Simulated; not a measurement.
# Charge state 0 of V_F in KAsF6 (R-3), part 2 of 2

One charge state (0) of a vacancy in KAsF6 (R-3), run in a cell of 64 host atoms with 1 F taken out.

Plane-wave PAW DFT, PBEsol; relaxation and single points of a defect supercell.

So far: The starting structure; Relaxing the atoms, PBEsol.

## (3) Single point

Level of this step: plane-wave PAW DFT, PBEsol; single point of a neutral defect supercell on the structure relaxed with PBEsol.

The relaxed structure is kept and the sampling changed to a 2×2×2 shifted mesh. This run also reports how far each state near the gap is spread, and the spin density at the nuclei.

The sampling is now a 2×2×2 shifted mesh.

q0_M1.point/input.yaml reads:

```yaml
crystal:
  checkpoint: "../q0_M1.relax.run"
  host: checkpoint
basis:
  ecutwfc: 420
  xc_grid: 2
hamiltonian:
  xc: pbesol
kpoints:
  mp_grid: { grid: [2, 2, 2], shift: [0.5, 0.5, 0.5] }
magnetization:
  spin_polarized: true
  initial_magnetization: 1
  spin_locking: { lock_magnetization: hard }
scf:
  occupations: { method: fermi_dirac, width: 0.01 }
  max_iter: 60
output:
  forces: true
  eigenvalues: true
  charged_corrections:
    epsilon: [1.98, 1.98, 2.03]
    static_epsilon: [8.0, 8.0, 5.61]
    defect_position: [0.388024, 0.361206, 0.537793]
  eigenstates: { localisation: true }
  populations: true
  efg: {}
checkpoint:
  read: "../q0_M1.relax.run"
  write: "../q0_M1.point.run"
  compress: false
  write_wavefunctions: false
  write_every: 100000
```

Started as:

```
$ dft run input.yaml --threads 4 --pin off --max-ram 7536MiB --backend cpu --events-out ev --progress --plain --runs-dir out
```

Numbers of over 12 decimals in the logs are rounded to 6 here.

Log:

```text
[...]
crystal.checkpoint: the structure is that of <dir>, a `relax` run, at its step 8: its result, under pbesol at a charge of 0 e; 63 atoms read, 0 with a starting moment; crystal.structure_sha256 for this input is
[...]
Crystal: 63 atoms, lattice volume = 929.417 Å³
Basis set: ecut = 420 eV, 18215 PW (Γ), exchange–correlation on 144×144×144 points (8 copies of the dense FFT grid, shifted against one another)
Bands: 324, of which v1, the nominal top of the filled ones, is band 261 counted from 1 (260 counted from 0)
Symmetry: 1 space group operations
[...]
k-points: 4 of 8 (time reversal used)
[...]
Stability of the state it starts from, as read at its close in the collinear treatment: not read negative (Ritz values of 1 − χ₀K, real part plus size of imaginary part, from 1.0 to 1.2, by its mixing steps under no symmetry); [...]
Starting moments: Σ|m| = 1 μB on 63 of 63 sites; this step starts from the density that it was given
[...]
iter 1 solved again at ethr=4.27e-8 eV; its pass at ethr=3.10e-3 eV (dr2=2.23e-4 eV) is discarded
[...]
SCF iter   4: F=-88275.227967 eV  HF=-88275.227967 eV  |F-HF|=1.02e-8  |Δ(HF+E_count)|=   2.19e-8  Δρ=6.84e-7 (↑6.27e-7 ↓6.84e-7)  dr2=2.50e-8  dr2_m=3.50e-10  M=1.000 μB ∫|m|=1.082 μB  ethr=1.92e-11  ⟨swp⟩=8.5  Hψ=10215  notcnv=0
SCF 1 converged in 4 iterations: F = -88275.227967 eV  dr2 = 2.50e-8
[...]
SCF converged after 4 iterations
Magnetization: 1.0000 μB (261.0000 up, 260.0000 down)
Absolute magnetization: 1.0617 μB (∫|ρ↑−ρ↓|, with the PAW one-centre terms)
[...]
Per-site moments (μB) at R_I (Å): [(8.678294034442162e-5, 1.163080), (4.24307231334205e-6, 0.721606), (0.000197303, 0.722665), [... 60 left out ...]
Free energy (F): -88275.227967 eV
[...]
Internal energy: -88275.227967 eV  (E = F + TS)
E sigma→0 (E₀):  -88275.227967 eV
Fermi energy:    3.638973 (↑ 4.607817, ↓ 2.321265) eV
[...]
--- Forces (eV/Å), atoms counted from 1 ---
  atom   1  K     -0.00204531     0.00094717    -0.00027646
  atom   2  As    -0.00319181     0.00454273    -0.00280694
  [... 1 atom left out ...]
  atom   4  F      0.00242889     0.00073034    -0.00002234
  [... 4 atoms left out ...]
  atom   9  K     -0.00299528     0.00067329     0.00010717
  [... 1 atom left out ...]
  atom  11  F      0.00185735     0.00026639     0.00119277
  [... 3 atoms left out ...]
  atom  15  F     -0.00061498    -0.00225216     0.00171596
  [... 6 atoms left out ...]
  atom  22  F      0.00201332     0.00017063     0.00095822
  [... 8 atoms left out ...]
  atom  31  F      0.00234228     0.00289249    -0.00012809
  [... 4 atoms left out ...]
  atom  36  F     -0.00101772    -0.00052878     0.00047963
  [... 5 atoms left out ...]
  atom  42  F     -0.00343625    -0.00046833    -0.00152902
  [... 14 atoms left out ...]
  atom  57  As     0.00097051     0.00219599     0.00465351
  [... 6 atoms left out ...]
  max |Σ_I F_I| component: 1.42e-5 eV/Å
--- PAW observables at the nuclei: V_zz in 10²¹ V/m², potentials from the cell's mean, atoms counted from 1 ---
  atom   1  K  V_zz =    +0.674185   η = 0.3802   by run symmetry: allowed
            electrostatic potential = -2063.605636 V   contact ρ = 34664.358779 e/Å³   contact ρ_s (e/Å³): all electrons +0.012845, valence +0.012770
  [... 4 lines on atoms farther from the defect left out ...]
  atom   4  F  V_zz =   +19.542847   η = 0.0895   by run symmetry: allowed
[...]
atom   9  K  V_zz =    +0.423620   η = 0.4757   by run symmetry: allowed
[...]
atom  11  F  V_zz =   +19.333569   η = 0.0631   by run symmetry: allowed
[...]
atom  15  F  V_zz =   +19.173011   η = 0.0649   by run symmetry: allowed
[...]
atom  22  F  V_zz =   +16.101584   η = 0.1932   by run symmetry: allowed
[...]
atom  31  F  V_zz =   +16.056186   η = 0.1439   by run symmetry: allowed
[...]
atom  36  F  V_zz =   +16.073080   η = 0.1724   by run symmetry: allowed
[...]
atom  42  F  V_zz =   +16.093477   η = 0.1648   by run symmetry: allowed
[...]
atom  57  As V_zz =    -5.835024   η = 0.1367   by run symmetry: allowed
[...]
--- Band table (eV; the first three rows and the last of 8) ---
[...]
[... further k-points left out ...]
--- Löwdin populations: 63 sites ---
  site symbol       q [e]    m [muB]
     0      K      8.1789     0.0063
     1     As     12.7718     0.0001
  [... 1 atom left out ...]
     3      F      7.4549     0.0001
  [... 4 atoms left out ...]
     8      K      8.1710     0.0020
  [... 1 atom left out ...]
    10      F      7.4620     0.0004
  [... 3 atoms left out ...]
    14      F      7.4628     0.0004
  [... 6 atoms left out ...]
    21      F      7.4682     0.1230
  [... 8 atoms left out ...]
    30      F      7.4723     0.1219
  [... 4 atoms left out ...]
    35      F      7.4692     0.1230
  [... 5 atoms left out ...]
    41      F      7.4702     0.1245
  [... 14 atoms left out ...]
    56     As     13.2170     0.4541
  [... 6 atoms left out ...]
  spilling = 0.004891 (of n_electrons = 521.000000)
```

Wall time 2.7 min (4 threads of Arm Neoverse V2, shared host); peak memory 5.6 GiB.

The column dr2 measures how far the density is from self-consistency, as an energy; F and HF (Harris–Foulkes) agree once it is small.

Under PBEsol at a 2×2×2 shifted mesh the largest force component on this structure is 0.01 eV/Å.

States next to the filling edge at the first k-point, on the run's own zero (eigenstates.tsv). The participation number counts the atoms that a state is spread over, of 63; bands count from 0.

| spin | band | energy (eV) | occupation | participation | largest share on | share |
| --- | --- | --- | --- | --- | --- | --- |
| down | 254 | 0.198 | 1.00 | 28.7 | F45 | 0.06 |
| down | 255 | 0.241 | 1.00 | 29.2 | F42 | 0.07 |
| down | 256 | 0.258 | 1.00 | 30.6 | F62 | 0.05 |
| down | 257 | 0.276 | 1.00 | 23.8 | F19 | 0.08 |
| down | 258 | 0.363 | 1.00 | 39.1 | F26 | 0.04 |
| down | 259 | 0.531 | 1.00 | 5.4 | F22 | 0.23 |
| down | 260 | 4.115 | 0.00 | 4.6 | As57 | 0.37 |
| down | 261 | 6.153 | 0.00 | 44.0 | As2 | 0.05 |
| down | 262 | 6.382 | 0.00 | 22.8 | As49 | 0.12 |
| down | 263 | 6.409 | 0.00 | 27.8 | As25 | 0.08 |
| down | 264 | 6.475 | 0.00 | 15.4 | As2 | 0.18 |
| up | 255 | 0.222 | 1.00 | 25.3 | F46 | 0.08 |
| up | 256 | 0.256 | 1.00 | 29.9 | F26 | 0.05 |
| up | 257 | 0.272 | 1.00 | 24.9 | F45 | 0.07 |
| up | 258 | 0.342 | 1.00 | 27.3 | F22 | 0.08 |
| up | 259 | 0.430 | 1.00 | 10.4 | F22 | 0.17 |
| up | 260 | 3.167 | 1.00 | 4.5 | As57 | 0.37 |
| up | 261 | 6.150 | 0.00 | 44.1 | As2 | 0.05 |
| up | 262 | 6.380 | 0.00 | 22.8 | As49 | 0.12 |
| up | 263 | 6.408 | 0.00 | 27.7 | As25 | 0.08 |
| up | 264 | 6.474 | 0.00 | 15.4 | As2 | 0.18 |
| up | 265 | 6.539 | 0.00 | 24.4 | As10 | 0.09 |

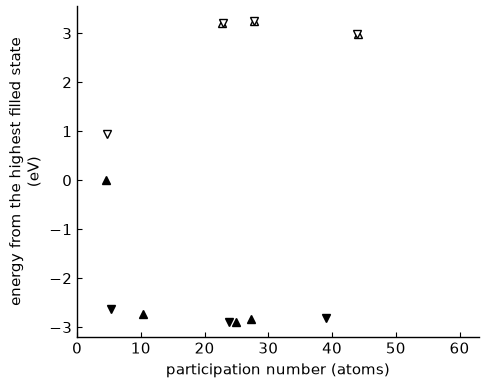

States next to the filling edge at the first k-point: energy against spread. Filled marks are occupied, open marks empty; triangles up and down are the spins.

Under PBEsol at the first k-point of a 2×2×2 shifted mesh, the highest filled state is spin up, spread over 4 of 63 atoms, and the lowest empty one, 0.95 eV above it, is spin down, spread over 5 of 63 atoms.

Valence electrons by atom (Löwdin), nearest atoms first, with the excess over far atoms of the same element, which can also hold differences between inequivalent host sites (the log counts sites from 0):

| atom | distance from the centre (Å) | electrons | excess |
| --- | --- | --- | --- |
| As57 | 1.80 | 13.217 | 0.445 |
| F36 | 2.38 | 7.469 | 0.015 |
| F22 | 2.42 | 7.468 | 0.014 |
| F42 | 2.67 | 7.470 | 0.016 |
| F15 | 2.69 | 7.463 | 0.008 |
| F31 | 2.71 | 7.472 | 0.018 |
| F11 | 2.75 | 7.462 | 0.007 |
| K1 | 3.03 | 8.179 | 0.003 |

The largest moments in the atoms' spheres: F42 0.12, F36 0.12, As57 0.12, F22 0.12, F31 0.12, F51 0.01 μB.

Contact couplings A = (2/3) μ0 ge μB gN μN ρs / (2S h), for each element's most abundant magnetic isotope:

| atom | isotope | distance from the centre (Å) | contact spin density (e/Å³) | A (MHz) |
| --- | --- | --- | --- | --- |
| As57 | 75As | 1.80 | 42.5 | 4838.1 |
| F22 | 19F | 2.42 | 0.607 | 378.8 |
| F36 | 19F | 2.38 | 0.606 | 377.6 |
| F31 | 19F | 2.71 | 0.595 | 371.2 |
| F42 | 19F | 2.67 | 0.591 | 368.4 |
| F51 | 19F | 3.54 | 0.0724 | 45.1 |
| F11 | 19F | 2.75 | 0.0119 | 7.4 |
| F60 | 19F | 5.59 | 0.0101 | 6.3 |
| F15 | 19F | 2.69 | 0.00811 | 5.1 |
| F44 | 19F | 3.24 | 0.00624 | 3.9 |

From the caveats of place-levels on the PBEsol run of this state at a 2×2×2 shifted mesh, each cut to its opening words:

- charge 0 (1 μB): flagged: stability check not made

## (4) Results

```
charge                                                                 : 0
total moment                                                           : 1.00 μB, locked in the input
energy gained in the first finished relaxation of this state as set up : 1.42 eV, from the randomly displaced start
largest displacement from the ideal sites                              : 0.24 Å
atoms nearest to the centre                                            : As 1.80, F 2.38, F 2.42, F 2.67, F 2.69, F 2.71, F 2.75 Å
highest filled state at the first k-point                              : spin up, spread over 4 of 63 atoms
lowest empty state at the first k-point                                : 0.95 eV above it, spin down, spread over 5 of 63 atoms
largest moment in an atom's sphere                                     : 0.12 μB on F42; 4 others come within a tenth of that
largest contact hyperfine coupling                                     : 4838 MHz (75As, As57)
```

What this shows: At charge 0 the cell relaxes by 1.42 eV from its start (a figure that depends in part on that start) in its first finished relaxation; after the last one (PBEsol) atoms stand up to 0.24 Å from the ideal sites; at the first k-point the highest filled state is spread over 4 of 63 atoms and the lowest empty one lies 0.95 eV above it. place-levels (PBEsol) holds charge 0 at 1 μB, and puts (+1/0) at 2.99 eV and (0/−1) at 3.60 eV above the valence top, with a gap of 5.31 eV. The energy fell by 1.417 eV from the randomly displaced start; against the sites as typed, F15 ends farthest off, by 0.24 Å, once the mean shift is taken out. Limits: PBEsol makes the gap too small and tends to spread out bound carriers.

[Logs are printed without paths, hosts, clocks, repeated set-up lines and the standing remarks that a program may print on its own settings, such as how far it seeks lower states.]

[Hosts, paths, dates, database ids (printed as entryN), source tags and the programs' standing remarks are cut or masked in the printed files.]

[A defect's name tells the site on which it was built; relaxed atoms can leave that site.]

[For some hosts the program warned that the k-mesh of the response run may be too coarse for force constants and the static dielectric constant; such warnings are not shown here.]
